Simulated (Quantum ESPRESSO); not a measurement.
# NaTbS2: a ladder in cutoff, mesh and threshold together, part 2 of 2

Aim: see how far moments and order energies of NaTbS2 move with cutoff, mesh and threshold together, and what each rung costs.

Quantum ESPRESSO 7.5; PBE; plane waves with SSSP 1.3 efficiency PBE potentials, no spin-orbit coupling (settings of the first rung).

So far: Set-up; Rung 1, start ferro +; Rung 2, start ferro +.

## Step 4: Rung 3, start ferro +

The input, pw.py:

```python
from ase import Atoms
from ase.calculators.espresso import Espresso, EspressoProfile

atoms = Atoms(['Na', 'Tb', 'S', 'S'],
    cell=[[1.99464817, 1.15161066, 6.59358693],
         [-1.99464817, 1.15161066, 6.59358693],
         [0.0, -2.30322132, 6.59358693]],
    scaled_positions=[[0.5, 0.5, 0.5],
         [0.0, 0.0, 0.0],
         [0.7432487, 0.7432487, 0.7432487],
         [0.2567513, 0.2567513, 0.2567513]],
    pbc=True,
    magmoms=[0.0, 6.0, 0.0, 0.0])
input_data = {
    'control': {'calculation': 'scf', 'prefix': 'pwscf', 'outdir': './tmp', 'disk_io': 'nowf', 'tprnfor': True, 'tstress': True},
    'system': {'ecutwfc': 50.0, 'ecutrho': 400.0, 'nbnd': 31, 'occupations': 'smearing', 'smearing': 'fd', 'degauss': 0.03674932, 'nspin': 2},
    'electrons': {'conv_thr': 8e-09, 'electron_maxstep': 150, 'mixing_beta': 0.3, 'mixing_ndim': 4},
}
atoms.calc = Espresso(
    profile=EspressoProfile(command='mpirun -n 4 pw.x -nk 4', pseudo_dir='pseudo'),
    pseudopotentials={'Tb': 'Tb.paw.z_19.atompaw.wentzcovitch.v1.2.upf', 'S': 's_pbe_v1.4.uspp.F.UPF', 'Na': 'na_pbe_v1.5.uspp.F.UPF'},
    input_data=input_data,
    kpts=(6, 6, 6),
    koffset=(0, 0, 0))
atoms.get_potential_energy()
energy = atoms.calc.results['free_energy']
print(f'free energy: {energy:.6f} eV')
print('site moments (muB):', atoms.get_magnetic_moments().round(3))
```

Started as:

```bash
$ OMP_NUM_THREADS=1 python3 pw.py > pw.log
```

The program printed:

```text
     [... lines left out ...]
free energy: -11877.226080 eV
site moments (muB): [-1.000e-03  5.781e+00 -6.000e-03 -6.000e-03]
--- espresso.pwo ---
Program PWSCF v.7.5 starts
     [... lines left out ...]
     number of atoms/cell      =            4
     [... lines left out ...]
     number of electrons       =        40.00
     number of Kohn-Sham states=           31
     kinetic-energy cutoff     =      50.0000  Ry
     charge density cutoff     =     400.0000  Ry
     scf convergence threshold =      8.0E-09
     [... lines left out ...]
     12 Sym. Ops., with inversion, found
     [... lines left out ...]
     number of k points=    32  Fermi-Dirac smearing, width (Ry)=  0.0367
     [... lines left out ...]
     iteration # 15     ecut=    50.00 Ry     beta= 0.30
     [... lines left out ...]
     Magnetic moment per site  (integrated on atomic sphere of radius R)
     atom   1 (R=0.172)  charge=  8.1902  magn= -0.0007
     atom   2 (R=0.163)  charge= 16.1606  magn=  5.7810
     atom   3 (R=0.163)  charge=  5.0445  magn= -0.0064
     atom   4 (R=0.163)  charge=  5.0445  magn= -0.0064
     [... lines left out ...]
     the Fermi energy is     7.6037 ev
!    total energy              =    -872.96009189 Ry
     estimated scf accuracy    <          5.7E-09 Ry
     smearing contrib. (-TS)   =      -0.14731135 Ry
     [... lines left out ...]
     total magnetization       =     5.84 Bohr mag/cell
     absolute magnetization    =     5.88 Bohr mag/cell
     convergence has been achieved in  15 iterations
     [... lines left out ...]
     Total force =     0.006278     Total SCF correction =     0.000067
     [... lines left out ...]
          total   stress  (Ry/bohr**3)                   (kbar)     P=       18.07
     [... lines left out ...]
```

Wall time 2.5 min (4 MPI ranks of Arm Neoverse V1, shared host); peak memory 1.7 GiB.

Read from the output:

| Quantity | Value |
| --- | --- |
| magnetization | 5.843 μB |
| final state | ferromagnetic |
| largest moment | 5.781 μB |

## Step 5: Rung 4, start ferro +

pw.py: that of step 4 with these lines changed.

```diff
@@ -15,4 +15,4 @@
     'control': {'calculation': 'scf', 'prefix': 'pwscf', 'outdir': './tmp', 'disk_io': 'nowf', 'tprnfor': True, 'tstress': True},
-    'system': {'ecutwfc': 50.0, 'ecutrho': 400.0, 'nbnd': 31, 'occupations': 'smearing', 'smearing': 'fd', 'degauss': 0.03674932, 'nspin': 2},
-    'electrons': {'conv_thr': 8e-09, 'electron_maxstep': 150, 'mixing_beta': 0.3, 'mixing_ndim': 4},
+    'system': {'ecutwfc': 65.0, 'ecutrho': 520.0, 'nbnd': 31, 'occupations': 'smearing', 'smearing': 'fd', 'degauss': 0.03674932, 'nspin': 2},
+    'electrons': {'conv_thr': 4e-10, 'electron_maxstep': 150, 'mixing_beta': 0.3, 'mixing_ndim': 4},
 }
@@ -22,3 +22,3 @@
     input_data=input_data,
-    kpts=(6, 6, 6),
+    kpts=(8, 8, 8),
     koffset=(0, 0, 0))
```

Started as:

```bash
$ OMP_NUM_THREADS=1 python3 pw.py > pw.log
```

The program printed:

```text
     [... lines left out ...]
free energy: -11877.232815 eV
site moments (muB): [-1.000e-03  5.781e+00 -6.000e-03 -6.000e-03]
--- espresso.pwo ---
Program PWSCF v.7.5 starts
     [... lines left out ...]
     number of atoms/cell      =            4
     [... lines left out ...]
     number of electrons       =        40.00
     number of Kohn-Sham states=           31
     kinetic-energy cutoff     =      65.0000  Ry
     charge density cutoff     =     520.0000  Ry
     scf convergence threshold =      4.0E-10
     [... lines left out ...]
     12 Sym. Ops., with inversion, found
     [... lines left out ...]
     number of k points=    65  Fermi-Dirac smearing, width (Ry)=  0.0367
     [... lines left out ...]
     iteration # 18     ecut=    65.00 Ry     beta= 0.30
     [... lines left out ...]
     Magnetic moment per site  (integrated on atomic sphere of radius R)
     atom   1 (R=0.172)  charge=  8.1901  magn= -0.0007
     atom   2 (R=0.163)  charge= 16.1603  magn=  5.7810
     atom   3 (R=0.163)  charge=  5.0445  magn= -0.0064
     atom   4 (R=0.163)  charge=  5.0445  magn= -0.0064
     [... lines left out ...]
     the Fermi energy is     7.6021 ev
!    total energy              =    -872.96058690 Ry
     estimated scf accuracy    <          1.5E-10 Ry
     smearing contrib. (-TS)   =      -0.14727470 Ry
     [... lines left out ...]
     total magnetization       =     5.84 Bohr mag/cell
     absolute magnetization    =     5.88 Bohr mag/cell
     convergence has been achieved in  18 iterations
     [... lines left out ...]
     Total force =     0.006277     Total SCF correction =     0.000011
     [... lines left out ...]
          total   stress  (Ry/bohr**3)                   (kbar)     P=       17.76
     [... lines left out ...]
```

Elapsed: 9.2 min, on 4 MPI ranks; peak memory 2.3 GiB; 37 min of CPU time.

Numbers from this step:

* magnetization: 5.843 μB
* final state: ferromagnetic
* largest moment: 5.781 μB

## Step 6: The rungs together

Ladder, by row:

```tsv
rung	cutoff (eV)	mesh	state from the first start	moment, first (μB)	CPU time (s)
1	381	4x4x4	ferromagnetic	5.783	161.5
2	517	4x4x4	ferromagnetic	5.779	271.6
3	680	6x6x6	ferromagnetic	5.781	596.3
4	884	8x8x8	ferromagnetic	5.781	2197
```

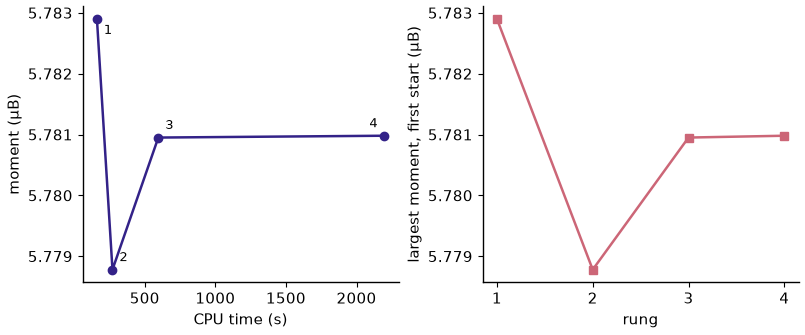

Result against cost, rungs numbered as in the table, and the moment by rung.

## Step 7: Outcome

```
range of the largest moment, first start             : 5.78 to 5.78 μB
range of CPU time                                    : 2.7 min to 37 min
first rung that agrees with the last (margins below) : 1
```

From rung 1 on the states are those of the last rung, the moments stay within 0.03 μB of it; rung 1 took 7.3 % of its CPU time. Open 4f shells have many stationary orbital fillings, so the state need not be the lowest, and spin-only moments miss the orbital part. Without a U the 4f states are treated as itinerant, which they seldom are. Energies are free energies at an electronic temperature of 5800 K, which lowers moments and differences where the moments are itinerant.

[Logs and program files are shortened in this print: banners, set-up blocks, solver, clock and traceback lines can be left out without a mark of their own.]

[Logs are printed without paths, hosts, clocks, repeated set-up lines and the standing remarks that a program may print on its own settings, such as how far it seeks lower states.]

[Hosts, paths, dates, database ids (printed as entryN), source tags and the programs' standing remarks are cut or masked in the printed files.]

[Where a cell is said to come from a database of computed structures, the database is the Materials Project.]
